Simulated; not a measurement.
# Magnetic state of CuF2 from several starts

A self-consistent run ends on one state, which hangs on the start. Several orders of CuF2 are therefore started and their energies compared.

Method: PBEsol with U = 6 eV on Cu d; plane-wave spin-polarised DFT, collinear, default PAW files, self-consistent single point.

## (1) The starting structure

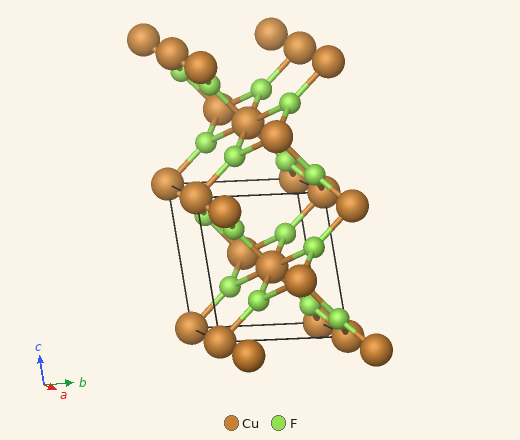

The cell as given, slightly off an axis (copper orange, fluorine green). 2×1×2 cells are drawn. Bonds to atoms that aren't drawn are left out. Some periodic images of atoms are drawn too.

## (2) Run 1 (ferro ++)

The density is converged from the given moments; the state reached depends on that start.

All moments start parallel, the simplest order.

input.yaml

```yaml
crystal:
  lattice:
    - [3.32, 0.0, 0.0]
    - [0.0, 4.54, 0.0]
    - [-2.7868682953, 0.0, 4.5589330534]
  atoms:
    - { symbol: Cu, position: [0.0, 0.0, 0.0], spin: 1.0 }
    - { symbol: Cu, position: [0.0, 0.5, 0.5], spin: 1.0 }
    - { symbol: F, position: [0.256, 0.3, 0.3] }
    - { symbol: F, position: [0.744, 0.8, 0.2] }
    - { symbol: F, position: [0.744, 0.7, 0.7] }
    - { symbol: F, position: [0.256, 0.2, 0.8] }
magnetization:
  spin_polarized: true
kpoints:
  mp_grid: { grid: [8, 6, 6] }
hamiltonian:
  xc: pbesol
  hubbard: { sites: [{ species: Cu, l: d, u_eff: 6.0 }] }
scf:
  occupations: { method: fermi_dirac, width: 0.02 }
checkpoint:
  write: ground.run
  compress: false
  write_wavefunctions: false
  write_every: 100000
```

Command:

```bash
$ dft run input.yaml --threads 4 --pin off --max-ram 15360MiB --backend cpu --events-out ev --progress --plain --runs-dir out
```

Numbers of over 12 decimals in the logs are rounded to 6 here.

The program printed:

```text
Cu: projections on atomic orbitals take those of the free atom [Ne] 3s2 3p6 3d10 4s1, of charge +0.00 (hamiltonian.pseudopotentials.projection_atoms); the dataset's partial waves leave at most 2.0e-6 of an orbital's norm unspanned inside its sphere
F: projections on atomic orbitals take those of the free atom [He] 2s2 2p5, of charge +0.00 (hamiltonian.pseudopotentials.projection_atoms); the dataset's partial waves leave at most 1.6e-8 of an orbital's norm unspanned inside its sphere
Engine: dft, aarch64-unknown-linux-gnu
Pseudopotentials: kind: paw
Pseudopotential: Cu, paw, valence charge 19, recommended cutoff 420 eV (normal), Cu.paw
Pseudopotential: F, paw, valence charge 7, recommended cutoff 420 eV (normal), F.paw
Functional definition: PBEsol
  exchange = pbesol_x
  correlation = pbesol_c
Crystal: 6 atoms, lattice volume = 68.716 Å³
Basis set: ecut = 420 eV, 1353 PW (Γ)
Bands: 41, of which v1, the nominal top of the filled ones, is band 33 counted from 1 (32 counted from 0)
Symmetry: 4 space group operations
Space group: P21/c (ITA 14), of the structure as read, at distance tolerance 4.1e-5 Å
Magnetic group: BNS 14.75 (UNI 82), of the structure as read, at distance tolerance 4.1e-5 Å
k-points: 104 of 288
Non-local potential: Cu, projectors of the file, l = 0: 3, l = 1: 2, l = 2: 3, l = 3: 1
Non-local potential: F, projectors of the file, l = 0: 2, l = 1: 2, l = 2: 1
PAW form: soft (Blöchl's): semilocal exchange-correlation on the pseudo side does not see the compensation charge
PAW frozen core: Cu, regenerated for the run's functional, and the local potential with it (the file was generated under x = pbe(κ = 0.804, μ = 0.219515), c = pbe(β = 0.066725))
PAW frozen core: F, regenerated for the run's functional, and the local potential with it (the file was generated under x = pbe(κ = 0.804, μ = 0.219515), c = pbe(β = 0.066725))
PAW one-centre angular grid: Cu, 590 points (default); XC on 64 Gauss nodes
PAW one-centre angular grid: F, 110 points (default); XC on 64 Gauss nodes
Initial density: superposition of atomic densities (chi_scale 0.1, normalization cell, long waves kept (reshape's long-wave potential 0.01 eV rms))
Starting moments: Σ|m| = 2 μB on 2 of 6 sites
Initial wavefunctions: pseudopotential atomic-orbital guess
Functional: x = pbesol(κ = 0.804, μ = 0.123457), c = pbesol(β = 0.046)
SCF iter   1: F=—  HF=-16383.063474 eV  |F-HF|=—  |Δ(HF+E_count)|=         —  Δρ=2.12e-1 (↑8.73e-2 ↓2.12e-1)  dr2=4.11e1  dr2_m=4.13e0  M=0.353 μB ∫|m|=0.369 μB  β_m=0.30  ethr=3.10e-3  ⟨swp⟩=6.0  Hψ=32556  notcnv=0
preconditioner: auto → Kerker (q_TF=auto, 2.710 Å⁻¹)  [metal: Δε(μ)=0.006 eV  Ē_g=17.238 eV  σ=0.020 eV  W_gap=0.07  n_scr=22 (ndim 8)  ℏωp=31.7 eV  f_vac=0.126  D(μ)=7.44/eV (n_scr^D=102)]
spin=Collinear: Kerker preconditioning applied to the charge; magnetization (m = ρ↑ − ρ↓) channel mixes plain (no charge-response kernel on spin).
SCF iter   2: F=—  HF=-16374.262708 eV  |F-HF|=—  |Δ(HF+E_count)|=    8.80e0  Δρ=8.32e-2 (↑3.77e-2 ↓8.32e-2)  dr2=4.98e0  dr2_m=1.34e0  M=0.614 μB ∫|m|=0.631 μB  β_m=0.30  ethr=3.10e-3  ⟨swp⟩=3.1  Hψ=19154  notcnv=0  defer=555
SCF iter   3: F=—  HF=-16373.245304 eV  |F-HF|=—  |Δ(HF+E_count)|=    1.02e0  Δρ=3.20e-2 (↑3.04e-2 ↓3.20e-2)  dr2=6.01e-1  dr2_m=3.35e-1  M=0.877 μB ∫|m|=0.893 μB  β_m=0.30  ethr=3.10e-3  ⟨swp⟩=2.7  Hψ=14791  notcnv=0  defer=561
SCF iter   4: F=—  HF=-16373.552264 eV  |F-HF|=—  |Δ(HF+E_count)|=   3.07e-1  Δρ=1.48e-2 (↑1.48e-2 ↓1.46e-2)  dr2=1.21e-1  dr2_m=8.22e-2  M=1.267 μB ∫|m|=1.283 μB  β_m=1.00  ethr=9.11e-4  ⟨swp⟩=2.6  Hψ=18302  notcnv=0  defer=565
SCF iter   5: F=—  HF=-16374.063005 eV  |F-HF|=—  |Δ(HF+E_count)|=   5.11e-1  Δρ=3.49e-2 (↑1.25e-2 ↓3.49e-2)  dr2=4.19e-1  dr2_m=2.69e-1  M=1.748 μB ∫|m|=1.789 μB  β_m=1.00  ethr=1.84e-4  ⟨swp⟩=3.0  Hψ=16810  notcnv=0  defer=565
SCF iter   6: F=—  HF=-16374.378348 eV  |F-HF|=—  |Δ(HF+E_count)|=   3.15e-1  Δρ=2.63e-2 (↑9.56e-3 ↓2.63e-2)  dr2=4.12e-1  dr2_m=8.08e-2  M=1.997 μB ∫|m|=2.060 μB  β_m=1.00  ethr=1.84e-4  ⟨swp⟩=2.7  Hψ=16441  notcnv=0  defer=583
SCF iter   7: F=—  HF=-16374.660384 eV  |F-HF|=—  |Δ(HF+E_count)|=   2.82e-1  Δρ=1.27e-2 (↑9.05e-3 ↓1.27e-2)  dr2=1.70e-1  dr2_m=2.74e-3  M=2.000 μB ∫|m|=2.076 μB  β_m=1.00  ethr=1.84e-4  ⟨swp⟩=2.2  Hψ=13083  notcnv=0  defer=583
SCF iter   8: F=—  HF=-16374.895695 eV  |F-HF|=—  |Δ(HF+E_count)|=   2.35e-1  Δρ=7.63e-3 (↑4.48e-3 ↓7.63e-3)  dr2=6.48e-2  dr2_m=1.84e-3  M=2.000 μB ∫|m|=2.082 μB  β_m=0.30  ethr=1.84e-4  ⟨swp⟩=2.1  Hψ=13392  notcnv=0  defer=606
Mixer restart at iter 8: flushing history
spin-set hold released at iteration 8 (site moments contracting): the magnetisation degrees of freedom join the quasi-Newton model from the next iteration; the mixer history was flushed
SCF iter   9: F=—  HF=-16375.057704 eV  |F-HF|=—  |Δ(HF+E_count)|=   1.62e-1  Δρ=1.05e-2 (↑3.42e-3 ↓1.05e-2)  dr2=8.98e-2  dr2_m=8.81e-3  M=2.000 μB ∫|m|=2.088 μB  β_m=0.52  ethr=9.82e-5  ⟨swp⟩=2.0  Hψ=9078  notcnv=0  defer=606
[...]
SCF iter  14: F=—  HF=-16375.275808 eV  |F-HF|=—  |Δ(HF+E_count)|=   6.05e-6  Δρ=1.38e-4 (↑1.05e-4 ↓1.38e-4)  dr2=1.97e-5  dr2_m=1.43e-6  M=2.000 μB ∫|m|=2.087 μB  β_m=0.90  ethr=3.24e-7  ⟨swp⟩=2.0  Hψ=13101  notcnv=0  defer=626
SCF iter  15: F=—  HF=-16375.275829 eV  |F-HF|=—  |Δ(HF+E_count)|=   2.03e-5  Δρ=8.81e-5 (↑2.97e-5 ↓8.81e-5)  dr2=6.46e-6  dr2_m=8.61e-7  M=2.000 μB ∫|m|=2.087 μB  β_m=0.95  ethr=2.98e-8  ⟨swp⟩=2.1  Hψ=14440  notcnv=0  defer=626
SCF iter  16: F=—  HF=-16375.275848 eV  |F-HF|=—  |Δ(HF+E_count)|=   1.89e-5  Δρ=3.65e-5 (↑1.08e-5 ↓3.65e-5)  dr2=7.91e-7  dr2_m=1.54e-7  M=2.000 μB ∫|m|=2.087 μB  β_m=0.98  ethr=9.78e-9  ⟨swp⟩=2.0  Hψ=13751  notcnv=0  defer=626
SCF iter  17: F=—  HF=-16375.275850 eV  |F-HF|=—  |Δ(HF+E_count)|=   2.68e-6  Δρ=1.56e-5 (↑8.02e-6 ↓1.56e-5)  dr2=2.56e-7  dr2_m=2.90e-8  M=2.000 μB ∫|m|=2.087 μB  β_m=0.99  ethr=1.20e-9  ⟨swp⟩=2.0  Hψ=14754  notcnv=0  defer=626
SCF iter  18: F=-16375.275851 eV  HF=-16375.275851 eV  |F-HF|=7.68e-8  |Δ(HF+E_count)|=   6.75e-7  Δρ=8.56e-6 (↑3.31e-6 ↓8.56e-6)  dr2=6.02e-8  dr2_m=7.91e-9  M=2.000 μB ∫|m|=2.087 μB  ethr=1.52e-10  ⟨swp⟩=3.0  Hψ=22893  notcnv=0
SCF 1 converged in 18 iterations: F = -16375.275851 eV  dr2 = 6.02e-8
  greatest PAW one-centre occupation: 1.000 electrons in one spin orbital (limit 2), on the Cu atom at site 1 (counted from 0), in its partial waves of l = 0
Symmetry: 2 space group operations
k-points: 148 of 288
Initial density: read from a saved state, or passed on in memory by an earlier SCF of this step, an earlier step, the calling program or the single point that the run made first
Starting moments: Σ|m| = 2 μB on 2 of 6 sites; this step starts from the density that it was given
Initial wavefunctions: those read from a saved state, or passed on in memory by an earlier step or the calling program
iter 1 solved again at ethr=9.12e-11 eV; its pass at ethr=1.52e-6 eV (dr2=6.02e-8 eV) is discarded
SCF iter   1: F=—  HF=-16375.275851 eV  |F-HF|=—  |Δ(HF+E_count)|=         —  Δρ=8.56e-6 (↑3.30e-6 ↓8.56e-6)  dr2=6.02e-8  dr2_m=7.90e-9  M=2.000 μB ∫|m|=2.087 μB  ethr=9.12e-11  ⟨swp⟩=1.0  Hψ=56168  notcnv=0
preconditioner: auto → Resta (q_TF=auto, 2.710 Å⁻¹)  ε∞=4.6  [insulator: Δε(μ)=2.099 eV  Ē_g=16.661 eV  σ=0.020 eV  W_gap=1.00  n_scr=22 (ndim 8)  ℏωp=31.7 eV  f_vac=0.170  D(μ)=0.00/eV (n_scr^D=0)  ε∞_Penn≈4.6]
spin=Collinear: Resta preconditioning applied to the charge; magnetization (m = ρ↑ − ρ↓) channel mixes plain (no charge-response kernel on spin).
SCF iter   2: F=—  HF=-16375.264109 eV  |F-HF|=—  |Δ(HF+E_count)|=   1.17e-2  Δρ=3.70e-3 (↑2.03e-3 ↓3.70e-3)  dr2=1.36e-2  dr2_m=8.59e-4  M=2.000 μB ∫|m|=2.084 μB  ethr=1.52e-6  ⟨swp⟩=1.7  Hψ=49000  notcnv=0
SCF iter   3: F=—  HF=-16375.275868 eV  |F-HF|=—  |Δ(HF+E_count)|=   1.18e-2  Δρ=8.28e-4 (↑4.35e-4 ↓8.28e-4)  dr2=5.81e-4  dr2_m=4.08e-5  M=2.000 μB ∫|m|=2.088 μB  ethr=1.52e-6  ⟨swp⟩=1.1  Hψ=36071  notcnv=0
SCF iter   4: F=—  HF=-16375.275848 eV  |F-HF|=—  |Δ(HF+E_count)|=   1.96e-5  Δρ=1.16e-4 (↑4.48e-5 ↓1.16e-4)  dr2=1.25e-5  dr2_m=1.05e-6  M=2.000 μB ∫|m|=2.087 μB  ethr=1.46e-6  ⟨swp⟩=1.0  Hψ=25813  notcnv=0
an SCF along what the orbitals of the run's state read of its open shells (or to have them read: on a GPU, or by another smearing), with 2 of the crystal's symmetry operations given up (148 k-points in place of 104), reached no lower state that the run goes on to. This is no proof of a minimum
SCF converged after 18 iterations
Magnetization: 2.0000 μB (34.0000 up, 32.0000 down)
Absolute magnetization: 2.0527 μB (∫|ρ↑−ρ↓|, with the PAW one-centre terms)
Spin contamination: 0.0010 ħ² per cell (⟨S²⟩ above its minimum at these occupations)
Per-site moments (μB) at R_I (Å): [(0.788219, 0.786599), (0.788219, 0.786599), (0.092776, 0.786599), (0.092776, 0.786599), (0.092776, 0.786599), (0.092776, 0.786599)]
Free energy (F): -16375.275851 eV
Harris-Foulkes:  -16375.275851 eV  (|F-HF|=7.68e-8)
Internal energy: -16375.275851 eV  (E = F + TS)
E sigma→0 (E₀):  -16375.275851 eV
Fermi energy:    5.811958 eV
--- Per-component energies (eV) ---
  E_band       = -1256.564705
  E_kinetic    = 1410.556250
  E_local      = -12606.445020  (includes V_loc(G=0)·N_el)
  E_nonlocal   = 1077.286326
  E_hartree    = 5344.644799
  E_xc         = -486.229008
  E_vxc        = -628.070261  (∫ρ·V_xc dr)
  E_hubbard    = 1.313934  (on-site DFT+U / exact-exchange correction)
  E_vhub       = -52.469406  (the Hubbard potential's part of the band-sum identity)
  E_paw        = -4020.150464  (= ΣΔE_a)
  E_vpaw       = -1146.722015  (= ΣTr[D̂ρ^β])
  E_aug_tail   = 0.008706  (compensation charges beyond the density's cutoff)
  E_ewald      = -7096.843550
  E_core_change = 0.582175  (= ΣΔE_core)
  E_smearing   = -0.000000  (= −TS)
  E_closure    = 0.000000  (closes the sum)
  Σ components = -16375.275851   (vs F -16375.275851, Δ=0.00e0)
Occupation matrices written to <dir>
```

Elapsed: 46 s, on 4 threads of Arm Neoverse V2, shared host; peak memory 2.3 GiB.

Reading the cycles: dr2 is the Hartree energy of the density residual (eV), the measure of convergence; HF is the Harris–Foulkes estimate of the energy, which meets the free energy F at convergence.

Site moment by atom:

```
atom  site moment (μB)
 Cu1             0.788
 Cu2             0.788
  F3             0.093
  F4             0.093
  F5             0.093
  F6             0.093
```

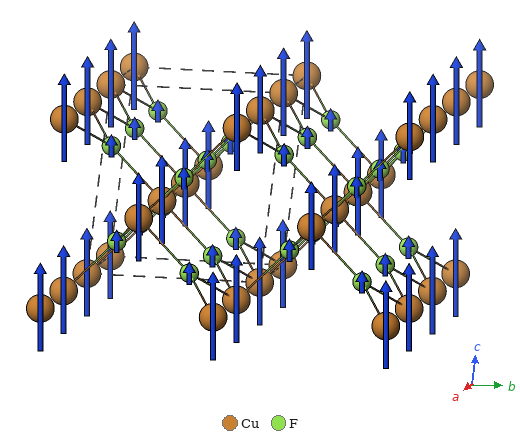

Site moment as arrows, the longest 0.788 μB. Up and down stand for the sign. Arrows give size and sign along the axis of quantisation, drawn up and down the page. Each arrow also spans its atom, so small moments look longer than they are. Bonds to atoms that aren't drawn are left out. 3×2×1 cells are drawn. Some periodic images of atoms are drawn too.

The run ends ferromagnetic, with moments up to 0.788 μB.

## (3) Run 2 (antiferro q=(0,1/2,1/2) +−+−)

Wavevectors q are in fractions of the reciprocal vectors of the first cell as typed.

Now an order with opposed moments, at the same cutoff and smearing.

The shells start from the occupation matrices of the lowest run so far, in the hope that the orders share one orbital state.

The cell is doubled to 12 atoms to hold this order.

input.yaml

```yaml
crystal:
  lattice:
    - [3.32, 0.0, 0.0]
    - [0.0, 9.08, 0.0]
    - [-2.7868682953, 4.54, 4.5589330534]
  atoms:
    - { symbol: Cu, position: [0.0, 0.0, 0.0], spin: 1.0 }
    - { symbol: Cu, position: [0.0, 0.5, 0.0], spin: -1.0 }
    - { symbol: Cu, position: [0.0, 0.0, 0.5], spin: 1.0 }
    - { symbol: Cu, position: [0.0, 0.5, 0.5], spin: -1.0 }
    - { symbol: F, position: [0.256, 0.0, 0.3] }
    - { symbol: F, position: [0.256, 0.5, 0.3] }
    - { symbol: F, position: [0.744, 0.3, 0.2] }
    - { symbol: F, position: [0.744, 0.8, 0.2] }
    - { symbol: F, position: [0.744, 0.0, 0.7] }
    - { symbol: F, position: [0.744, 0.5, 0.7] }
    - { symbol: F, position: [0.256, 0.7, 0.8] }
    - { symbol: F, position: [0.256, 0.2, 0.8] }
magnetization:
  spin_polarized: true
kpoints:
  mp_grid: { grid: [8, 3, 6] }
hamiltonian:
  xc: pbesol
  hubbard:
    occupation_matrices:
      a0_more:
        matrix:
          - [0.9964, -0.0002, 0.0009, -0.0001, 0.0005]
          - [-0.0002, 0.9943, 0.0004, -0.0005, -0.0024]
          - [0.0009, 0.0004, 0.9941, -0.0015, 0.0005]
          - [-0.0001, -0.0005, -0.0015, 0.9965, 0.0]
          - [0.0005, -0.0024, 0.0005, 0.0, 0.9943]
      a0_less:
        matrix:
          - [0.9585, 0.0603, 0.1258, 0.0657, 0.0659]
          - [0.0603, 0.8981, -0.1969, -0.1039, -0.1068]
          - [0.1258, -0.1969, 0.5854, -0.2151, -0.213]
          - [0.0657, -0.1039, -0.2151, 0.8846, -0.1119]
          - [0.0659, -0.1068, -0.213, -0.1119, 0.8808]
      a1_more:
        matrix:
          - [0.9964, -0.0002, -0.0009, -0.0001, -0.0005]
          - [-0.0002, 0.9943, -0.0004, -0.0005, 0.0024]
          - [-0.0009, -0.0004, 0.9941, 0.0015, 0.0005]
          - [-0.0001, -0.0005, 0.0015, 0.9965, 0.0]
          - [-0.0005, 0.0024, 0.0005, 0.0, 0.9943]
      a1_less:
        matrix:
          - [0.9585, 0.0603, -0.1258, 0.0657, -0.0659]
          - [0.0603, 0.8981, 0.1969, -0.1039, 0.1068]
          - [-0.1258, 0.1969, 0.5854, 0.2151, -0.213]
          - [0.0657, -0.1039, 0.2151, 0.8846, 0.1119]
          - [-0.0659, 0.1068, -0.213, 0.1119, 0.8808]
    sites:
      - { site: 0, l: d, u_eff: 6.0, starting_ns: [{ spin: up, occupation_matrix: a0_more }, { spin: down, occupation_matrix: a0_less }] }
      - { site: 1, l: d, u_eff: 6.0, starting_ns: [{ spin: up, occupation_matrix: a0_less }, { spin: down, occupation_matrix: a0_more }] }
      - { site: 2, l: d, u_eff: 6.0, starting_ns: [{ spin: up, occupation_matrix: a1_more }, { spin: down, occupation_matrix: a1_less }] }
      - { site: 3, l: d, u_eff: 6.0, starting_ns: [{ spin: up, occupation_matrix: a1_less }, { spin: down, occupation_matrix: a1_more }] }
scf:
  occupations: { method: fermi_dirac, width: 0.02 }
  lower_state_search: "off"
checkpoint:
  write: ground.run
  compress: false
  write_wavefunctions: false
  write_every: 100000
output:
  write_density: true
  write_potential: true
  elf: true
  volumetric_format: npy
```

The program printed:

```text
[...]
Crystal: 12 atoms, lattice volume = 137.432 Å³
Basis set: ecut = 420 eV, 2685 PW (Γ)
Bands: 82, of which v1, the nominal top of the filled ones, is band 66 counted from 1 (65 counted from 0)
Symmetry: 2 space group operations
[...]
k-points: 74 of 144
[...]
Starting moments: Σ|m| = 4 μB on 4 of 12 sites
Starting magnetic order: antiferromagnet; a translation exchanges its spin sublattices: spin-degenerate at every k-point
[...]
SCF iter   1: F=—  HF=-32761.003674 eV  |F-HF|=—  |Δ(HF+E_count)|=         —  Δρ=1.42e-1 (↑1.42e-1 ↓1.42e-1)  dr2=6.45e1  dr2_m=5.42e0  M=0.000 μB ∫|m|=2.007 μB  β_m=0.30  ethr=3.10e-3  ⟨swp⟩=6.0  Hψ=22622  notcnv=0  defer=17
[...]
SCF iter  16: F=-32750.604702 eV  HF=-32750.604702 eV  |F-HF|=2.30e-9  |Δ(HF+E_count)|=   3.39e-8  Δρ=3.78e-6 (↑3.78e-6 ↓3.78e-6)  dr2=3.18e-8  dr2_m=3.82e-9  M=0.000 μB ∫|m|=3.937 μB  ethr=7.58e-11  ⟨swp⟩=7.2  Hψ=24958  notcnv=0
SCF 1 converged in 16 iterations: F = -32750.604702 eV  dr2 = 3.18e-8
[...]
SCF converged after 16 iterations
Magnetization: 0.0000 μB (66.0000 up, 66.0000 down)
Absolute magnetization: 3.8777 μB (∫|ρ↑−ρ↓|, with the PAW one-centre terms)
[...]
Per-site moments (μB) at R_I (Å): [(0.775808, 0.786599), (-0.775808, 0.786599), (0.778496, 0.786599), (-0.778496, 0.786599), (0.088674, 0.786599), (-0.088674, 0.786599), (-0.000173392, 0.786599), (0.000173392, 0.786599), (0.088674, 0.786599), (-0.088674, 0.786599), (-0.000173392, 0.786599), (0.000173392, 0.786599)]
Free energy (F): -32750.604702 eV
[...]
Internal energy: -32750.604702 eV  (E = F + TS)
E sigma→0 (E₀):  -32750.604702 eV
Fermi energy:    5.857162 eV
[...]
--- Specified on-site occupations, and those of the state reported ---
  electrons in the specified blocks: 36.7320 specified, 36.7485 found
  site 2 (l=d) ↓: largest change of an orbital's occupation 0.0167; electrons 4.2074 specified, 4.2131 found; spectral distance 0.0048
  site 3 (l=d) ↑: largest change of an orbital's occupation 0.0167; electrons 4.2074 specified, 4.2131 found; spectral distance 0.0048
[...]
--- Band table (eV; the first three rows and the last of 148) ---
  k-point 0 ↑: bands = [... 62 lower, 3.9638, 4.1599, 4.2271, 4.4784, 7.1135, 7.7811, 9.2673, 13.1661, ... 12 higher]
  k-point 1 ↑: bands = [... 62 lower, 4.0141, 4.1385, 4.1913, 4.4364, 7.1932, 7.7650, 9.6593, 12.7116, ... 12 higher]
  k-point 2 ↑: bands = [... 62 lower, 4.0463, 4.1314, 4.1473, 4.3192, 7.3881, 7.7060, 10.6437, 12.1347, ... 12 higher]
  k-point 73 ↓: bands = [... 62 lower, 3.6176, 3.7090, 3.7984, 4.3225, 7.1452, 7.7371, 13.7092, 13.9935, ... 12 higher]
Occupation matrices written to <dir>
```

Run time: 20 s. Hardware: 4 threads; peak memory 1.5 GiB; 78 s of CPU time.

Site moment by atom:

```
atom  site moment (μB)
 Cu1             0.776
 Cu2            -0.776
 Cu3             0.778
 Cu4            -0.778
  F5             0.089
  F6            -0.089
  F7             0.000
  F8             0.000
  F9             0.089
 F10            -0.089
 F11             0.000
 F12             0.000
```

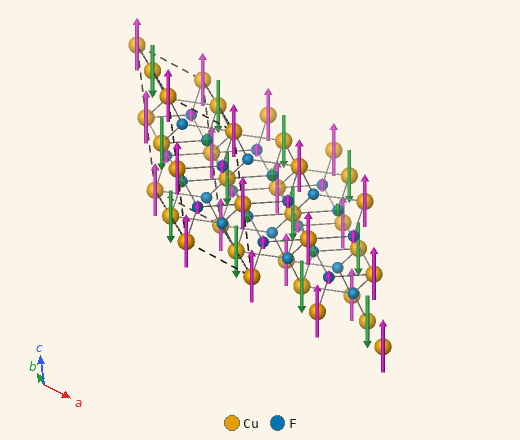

Site moment as arrows, the longest 0.778 μB. Up and down stand for the sign. Arrows give size and sign along the axis of quantisation, drawn up and down the page. Each arrow also spans its atom, so small moments look longer than they are. The two directions have two colours. Bonds to atoms that aren't drawn are left out. 3×1×1 cells are drawn. Some periodic images of atoms are drawn too.

The run ends antiferromagnetic, with moments up to 0.778 μB, 4.42 meV an atom below the first run in free energy.

[end of part 1 of 3]

[Logs and program files are shortened in this print: banners, set-up blocks, solver, clock and traceback lines can be left out without a mark of their own.]

[Logs are printed without paths, hosts, clocks, repeated set-up lines and the standing remarks that a program may print on its own settings, such as how far it seeks lower states.]

[Hosts, paths, dates, database ids (printed as entryN), source tags and the programs' standing remarks are cut or masked in the printed files.]

[Where a cell is said to come from a database of computed structures, the database is the Materials Project.]
